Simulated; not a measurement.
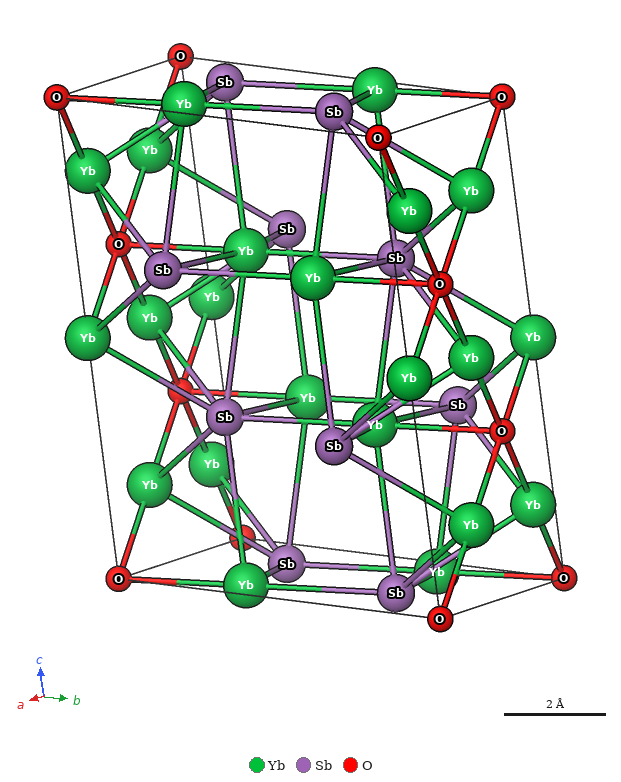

*The structure (ball-and-stick view of the cell of the calculation, seen slightly off an axis). An atom can appear more than once, as a periodic image.*

**Single-point calculation, with input and output: Yb4Sb2O (part 1 of 2)**

System: Yb4Sb2O (I4/mmm, 21 atoms in the cell).
Method: DFT PBE+U, scalar-relativistic, plane waves, PAW, Ueff = 6 eV on Yb f, no spin polarisation.

The structure derives from a Materials Project entry. It belongs to a series of runs on one base structure; here: all 12 sites taken by Yb.

## Input
```yaml
crystal:
  lattice:
    - [-4.7441137013, -4.7441137013, 0.0]
    - [-2.3720568506, -2.3720568506, 8.1962368235]
    - [-9.4882274026, 4.7441137013, 0.0]
  atoms:
    - { symbol: Yb, position: [0.8333333333, 0.0, 0.8333333333] }
    - { symbol: Yb, position: [0.5, 0.0, 0.5] }
    - { symbol: Yb, position: [0.1666666667, 0.0, 0.1666666667] }
    - { symbol: Yb, position: [1.0, 0.0, 0.5] }
    - { symbol: Yb, position: [0.6666666667, 0.0, 0.1666666667] }
    - { symbol: Yb, position: [0.3333333333, 0.0, 0.8333333333] }
    - { symbol: Yb, position: [0.8326980918, 0.6679371497, 0.6666666667] }
    - { symbol: Yb, position: [0.4993647585, 0.6679371497, 0.3333333333] }
    - { symbol: Yb, position: [0.1660314252, 0.6679371497, 1.0] }
    - { symbol: Yb, position: [0.5006352415, 0.3320628503, 0.6666666667] }
    - { symbol: Yb, position: [0.1673019082, 0.3320628503, 0.3333333333] }
    - { symbol: Yb, position: [0.8339685748, 0.3320628503, 1.0] }
    - { symbol: Sb, position: [0.028084848, 0.2771636373, 0.6666666667] }
    - { symbol: Sb, position: [0.6947515147, 0.2771636373, 0.3333333333] }
    - { symbol: Sb, position: [0.3614181814, 0.2771636373, 1.0] }
    - { symbol: Sb, position: [0.3052484853, 0.7228363627, 0.6666666667] }
    - { symbol: Sb, position: [0.971915152, 0.7228363627, 0.3333333333] }
    - { symbol: Sb, position: [0.6385818186, 0.7228363627, 0.0] }
    - { symbol: O, position: [0.6666666667, 0.0, 0.6666666667] }
    - { symbol: O, position: [0.3333333333, 0.0, 0.3333333333] }
    - { symbol: O, position: [0.0, 0.0, 0.0] }
basis:
  ecutwfc: 420
kpoints:
  mp_grid: { grid: [4, 4, 4] }
hamiltonian:
  xc: pbe
  hubbard: { sites: [{ species: Yb, l: f, u_eff: 6.0 }] }
scf:
  occupations: { method: gaussian, width: 0.05 }
output:
  forces: true
  stress: true
  eigenvalues: true
  write_density: true
  write_potential: true
  elf: true
  volumetric_format: npy
```

Machine: 8 threads of Arm Neoverse V2, 24 GiB of memory available, shared host.

Launch command:
```bash
dft run input.yaml --threads 8 --pin off --max-ram 14336MiB --backend cpu --events-out ev --progress --plain --runs-dir out
```

## The program's output
```
Yb: projections on atomic orbitals take those of the free atom [Kr 4d10] 4f14 5s2 5p6 5d0 6s2, of charge +0.00 (hamiltonian.pseudopotentials.projection_atoms); the dataset's partial waves leave at most 1.5e-4 of an orbital's norm unspanned inside its sphere
Sb: projections on atomic orbitals take those of the free atom [Kr] 4d10 5s2 5p3, of charge +0.00 (hamiltonian.pseudopotentials.projection_atoms); the dataset's partial waves leave at most 3.6e-6 of an orbital's norm unspanned inside its sphere
O: projections on atomic orbitals take those of the free atom [He] 2s2 2p4, of charge +0.00 (hamiltonian.pseudopotentials.projection_atoms); the dataset's partial waves leave at most 1.9e-8 of an orbital's norm unspanned inside its sphere
Engine: dft, aarch64-unknown-linux-gnu
Pseudopotentials: kind: paw
Pseudopotential: Yb, paw, valence charge 24, recommended cutoff 420 eV (normal), Yb.paw
Pseudopotential: Sb, paw, valence charge 15, recommended cutoff 420 eV (normal), Sb.paw
Pseudopotential: O, paw, valence charge 6, recommended cutoff 420 eV (normal), O.paw
Functional definition: PBE
  parameter kappa = 0.804
  parameter beta = 0.06672455060314922
  exchange = pbe_x(kappa = kappa, mu = beta*pi^2/3)
  correlation = pbe_c(beta = beta)
Crystal: 21 atoms, lattice volume = 553.409 Å³
Basis set: ecut = 420 eV, 10841 PW (Γ), exchange–correlation on 90×120×144 points (8 copies of the dense FFT grid, shifted against one another)
Bands: 238, of which v1, the nominal top of the filled ones, is band 198 counted from 1 (197 counted from 0)
Symmetry: 24 space group operations
Space group: I4/mmm (ITA 139), of the structure as read, at distance tolerance 8.2e-5 Å
k-points: 18 of 64
Non-local potential: Yb, projectors of the file, l = 0: 3, l = 1: 2, l = 2: 2, l = 3: 3
Non-local potential: Sb, projectors of the file, l = 0: 2, l = 1: 2, l = 2: 2, l = 3: 2
Non-local potential: O, projectors of the file, l = 0: 2, l = 1: 2, l = 2: 1
PAW form: soft (Blöchl's): semilocal exchange-correlation on the pseudo side does not see the compensation charge
PAW one-centre angular grid: Yb, 590 points (default); XC on 64 Gauss nodes
PAW one-centre angular grid: Sb, 590 points (default); XC on 64 Gauss nodes
PAW one-centre angular grid: O, 110 points (default); XC on 64 Gauss nodes
Initial density: superposition of atomic densities (chi_scale 0.1, normalization cell, long waves of neutral atoms under a Hubbard term (reshape's long-wave potential 0.77 eV rms, cloud 2.05 Å wide))
Initial wavefunctions: pseudopotential atomic-orbital guess
Functional: x = pbe(κ = 0.804, μ = 0.2195149727645171), c = pbe(β = 0.06672455060314922)
SCF iter   1: F=—  HF=-206175.617722 eV  |F-HF|=—  |Δ(HF+E_count)|=         —  Δρ=4.25e-2  dr2=1.84e1  ethr=3.10e-3  ⟨swp⟩=6.2  Hψ=16352  notcnv=0  defer=48
preconditioner: auto → Resta (q_TF=auto, 2.580 Å⁻¹)  ε∞=5.4  [insulator: Δε(μ)=1.088 eV  Ē_g=14.505 eV  σ=0.050 eV  W_gap=1.00  n_scr=156 (ndim 8)  ℏωp=30.4 eV  f_vac=0.001  D(μ)=0.00/eV (n_scr^D=0)  ε∞_Penn≈5.4]
SCF iter   2: F=—  HF=-206173.104951 eV  |F-HF|=—  |Δ(HF+E_count)|=    2.51e0  Δρ=2.38e-2  dr2=6.38e0  ethr=3.10e-3  ⟨swp⟩=4.2  Hψ=10638  notcnv=0  defer=597
SCF iter   3: F=—  HF=-206172.233499 eV  |F-HF|=—  |Δ(HF+E_count)|=   8.71e-1  Δρ=2.63e-2  dr2=4.10e0  ethr=1.61e-3  ⟨swp⟩=3.1  Hψ=10205  notcnv=0  defer=594
SCF iter   4: F=—  HF=-206170.867419 eV  |F-HF|=—  |Δ(HF+E_count)|=    1.37e0  Δρ=7.02e-3  dr2=2.56e-1  ethr=1.04e-3  ⟨swp⟩=3.4  Hψ=7712  notcnv=0  defer=592
SCF iter   5: F=—  HF=-206170.881236 eV  |F-HF|=—  |Δ(HF+E_count)|=   1.38e-2  Δρ=3.81e-3  dr2=6.88e-2  ethr=6.47e-5  ⟨swp⟩=3.1  Hψ=8952  notcnv=0  defer=592
SCF iter   6: F=—  HF=-206170.861057 eV  |F-HF|=—  |Δ(HF+E_count)|=   2.02e-2  Δρ=2.03e-3  dr2=1.81e-2  ethr=1.74e-5  ⟨swp⟩=3.2  Hψ=9301  notcnv=0  defer=587
SCF iter   7: F=—  HF=-206170.863888 eV  |F-HF|=—  |Δ(HF+E_count)|=   2.83e-3  Δρ=1.05e-3  dr2=5.61e-3  ethr=4.57e-6  ⟨swp⟩=2.0  Hψ=6593  notcnv=0  defer=587
SCF iter   8: F=—  HF=-206170.869374 eV  |F-HF|=—  |Δ(HF+E_count)|=   5.49e-3  Δρ=4.91e-4  dr2=1.24e-3  ethr=1.42e-6  ⟨swp⟩=2.1  Hψ=7270  notcnv=0  defer=587
SCF iter   9: F=—  HF=-206170.869453 eV  |F-HF|=—  |Δ(HF+E_count)|=   7.92e-5  Δρ=1.45e-4  dr2=1.29e-4  ethr=3.12e-7  ⟨swp⟩=2.1  Hψ=6240  notcnv=0  defer=587
SCF iter  10: F=—  HF=-206170.869511 eV  |F-HF|=—  |Δ(HF+E_count)|=   5.76e-5  Δρ=1.10e-4  dr2=4.87e-5  ethr=3.26e-8  ⟨swp⟩=2.9  Hψ=7634  notcnv=0  defer=587
SCF iter  11: F=—  HF=-206170.869430 eV  |F-HF|=—  |Δ(HF+E_count)|=   8.06e-5  Δρ=3.95e-5  dr2=7.17e-6  ethr=1.23e-8  ⟨swp⟩=2.0  Hψ=6569  notcnv=0  defer=587
SCF iter  12: F=—  HF=-206170.869429 eV  |F-HF|=—  |Δ(HF+E_count)|=   7.23e-7  Δρ=1.14e-5  dr2=7.07e-7  ethr=1.81e-9  ⟨swp⟩=2.3  Hψ=7620  notcnv=0  defer=587
SCF iter  13: F=—  HF=-206170.869429 eV  |F-HF|=—  |Δ(HF+E_count)|=   6.11e-8  Δρ=5.58e-6  dr2=1.94e-7  ethr=1.79e-10  ⟨swp⟩=3.0  Hψ=9223  notcnv=0  defer=587
SCF iter  14: F=-206170.869429 eV  HF=-206170.869429 eV  |F-HF|=4.14e-8  |Δ(HF+E_count)|=   2.35e-8  Δρ=3.20e-6  dr2=5.67e-8  ethr=2.53e-11  ⟨swp⟩=21.3  Hψ=52598  notcnv=0
SCF 1 converged in 14 iterations: F = -206170.869429 eV  dr2 = 5.67e-8
  greatest PAW one-centre occupation: 0.996 electrons in one spin orbital (limit 2), on the Yb atom at site 2 (counted from 0), in its partial waves of l = 0
```

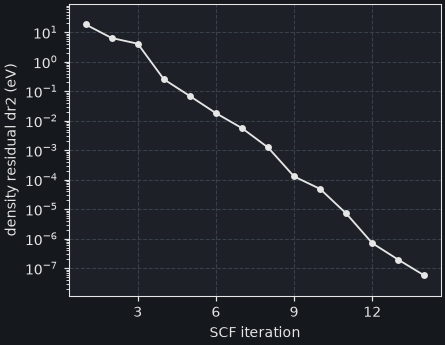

*Convergence of the self-consistent field: density residual dr2 against the SCF iteration.*

The residual falls at every step.

```
SCF converged after 14 iterations
Free energy (F): -206170.869429 eV
Harris-Foulkes:  -206170.869429 eV  (|F-HF|=4.14e-8)
Internal energy: -206170.869429 eV  (E = F + TS)
E sigma→0 (E₀):  -206170.869429 eV
Fermi energy:    11.741157 eV
--- Per-component energies (eV) ---
  E_band       = -556.038977
  E_kinetic    = 6006.774389
  E_local      = -87555.711509  (includes V_loc(G=0)·N_el)
  E_nonlocal   = 9088.141014
  E_hartree    = 38773.874769
  E_xc         = -3005.058342
  E_vxc        = -3292.846964  (∫ρ·V_xc dr)
  E_hubbard    = 1.596752  (on-site DFT+U / exact-exchange correction)
  E_vhub       = -499.202105  (the Hubbard potential's part of the band-sum identity)
  E_paw        = -116281.853467  (= ΣΔE_a)
  E_vpaw       = -1850.948278  (= ΣTr[D̂ρ^β])
  E_aug_tail   = 0.007271  (compensation charges beyond the density's cutoff)
  E_ewald      = -53198.640304
  E_smearing   = -0.000000  (= −TS)
  E_closure    = 0.000000  (closes the sum)
  Σ components = -206170.869429   (vs F -206170.869429, Δ=0.00e0)
--- Forces (eV/Å), atoms counted from 1 ---
  atom   1  Yb    -0.00000000    -0.00000000     0.00000000
  atom   2  Yb    -0.00000000     0.00000000    -0.00000000
  atom   3  Yb     0.00000000    -0.00000000     0.00000000
  atom   4  Yb     0.00000000     0.00000000     0.00000000
  atom   5  Yb    -0.00000000    -0.00000000     0.00000000
  atom   6  Yb    -0.00000000     0.00000000     0.00000000
  atom   7  Yb     0.00000000     0.00000000     0.00147001
  atom   8  Yb     0.00000000     0.00000000     0.00147001
  atom   9  Yb     0.00000000     0.00000000     0.00147001
  atom  10  Yb    -0.00000000    -0.00000000    -0.00147001
  atom  11  Yb    -0.00000000    -0.00000000    -0.00147001
  atom  12  Yb    -0.00000000    -0.00000000    -0.00147001
  atom  13  Sb    -0.00000000    -0.00000000    -0.00411409
  atom  14  Sb    -0.00000000    -0.00000000    -0.00411409
  atom  15  Sb    -0.00000000    -0.00000000    -0.00411409
  atom  16  Sb     0.00000000     0.00000000     0.00411409
  atom  17  Sb     0.00000000     0.00000000     0.00411409
  atom  18  Sb     0.00000000     0.00000000     0.00411409
  atom  19  O     -0.00000000    -0.00000000     0.00000000
  atom  20  O      0.00000000     0.00000000     0.00000000
  atom  21  O      0.00000000     0.00000000     0.00000000
  max |Σ_I F_I| component: 3.47e-18 eV/Å
--- Stress (GPa, compression-positive) ---
       -0.041174      -0.001387      -0.000000
       -0.001387      -0.041174      -0.000000
       -0.000000      -0.000000      -0.073512
  P = ⅓ Tr σ = -0.0520 GPa (-0.520 kbar)
--- Band table (eV; the first three rows and the last of 18) ---
  k-point 0: bands = ["-38.8533", "-38.8528", "-38.8528", "-38.8524", "-38.8524", "-38.8523", "-38.4066", "-38.3889", "-38.3889", "-38.3771", "-38.3771", "-38.3595", "-16.3431", "-16.3431", "-16.3429", "-16.3429", "-16.3422", "-16.3420", "-16.3369", "-16.3367", "-16.3367", "-16.3360", "-16.3350", "-16.3350", "-16.3349", "-16.3348", "-16.3348", "-16.3348", "-16.3347", "-16.3347", "-16.3342", "-16.3342", "-16.3342", "-16.3342", "-16.3341", "-16.3341", "-16.3338", "-16.3337", "-16.3337", "-16.3337",
      "-16.3335", "-16.3335", "-11.6687", "-11.6687", "-11.4464", "-11.4452", "-11.4452", "-11.4436", "-11.4436", "-11.4367", "-11.4203", "-11.4203", "-11.4183", "-11.4182", "-11.4151", "-11.4149", "-11.4072", "-11.4072", "-11.3929", "-11.3929", "-11.2966", "-11.2966", "-11.2287", "-11.2287", "-11.2122", "-11.2122", "-11.0324", "-11.0003", "-11.0003", "-10.9794", "-10.9794", "-10.9520", "-10.8723", "-10.8723", "-10.7579", "-10.7578", "-10.6726", "-10.6726", "-6.7116", "-5.9315",
      "-5.9315", "2.3085", "2.9868", "2.9868", "3.0367", "3.1512", "3.1512", "6.8670", "6.8670", "6.8764", "6.8764", "7.0586", "7.0586", "7.3590", "7.9492", "8.0175", "8.0175", "8.7375", "8.7375", "9.2219", "9.2219", "9.3285", "9.3285", "9.3291", "9.3291", "9.4619", "9.4619", "9.6393", "9.6393", "9.6456", "9.6456", "9.6717", "9.6717", "9.6916", "9.7960", "9.8087", "9.8101", "9.8101", "9.8121", "9.8155",
      "9.8155", "9.8162", "9.8162", "9.8209", "9.8209", "9.8273", "9.8273", "9.8294", "9.8346", "9.8346", "9.8355", "9.8355", "9.8374", "9.8374", "9.8378", "9.8378", "9.8387", "9.8387", "9.8465", "9.8482", "9.8482", "9.8517", "9.8517", "9.8675", "9.8675", "9.9237", "9.9237", "9.9445", "9.9445", "9.9705", "10.0652", "10.0652", "10.0670", "10.0670", "10.1108", "10.1108", "10.1127", "10.1348", "10.1348", "10.1382",
      "10.1382", "10.1780", "10.1780", "10.1787", "10.1808", "10.1808", "10.1852", "10.1852", "10.1975", "10.1975", "10.2068", "10.2068", "10.2386", "10.2386", "10.2637", "10.2656", "10.2657", "10.2784", "10.3073", "10.3073", "10.3318", "10.3318", "10.3322", "10.3322", "10.3644", "10.3768", "10.3768", "10.4390", "10.4391", "10.4415", "10.4415", "10.4801", "10.4802", "10.5101", "10.5101", "11.4780", "11.5577", "11.5578", "12.5749", "12.5772",
      "12.7727", "12.9792", "13.1042", "13.1042", "13.1048", "13.2412", "13.2412", "13.4439", "13.4440", "13.8149", "13.8149", "13.9868", "13.9868", "14.0017", "14.0017", "14.0372", "14.7938", "14.7938", "15.2527", "15.5791", "15.5791", "15.5807", "15.6160", "15.9953", "15.9953", "16.0176", "16.0176", "16.1033", "16.1033", "16.4647", "16.4647", "16.5470", "16.5470", "16.5783", "16.5783", "16.9154", "16.9154", "17.0293"]
```

The PBE+U single point behind this (21 atoms in its input) took 62 s on 8 threads of Arm Neoverse V2. The machine was shared with other jobs. The program was a development build.
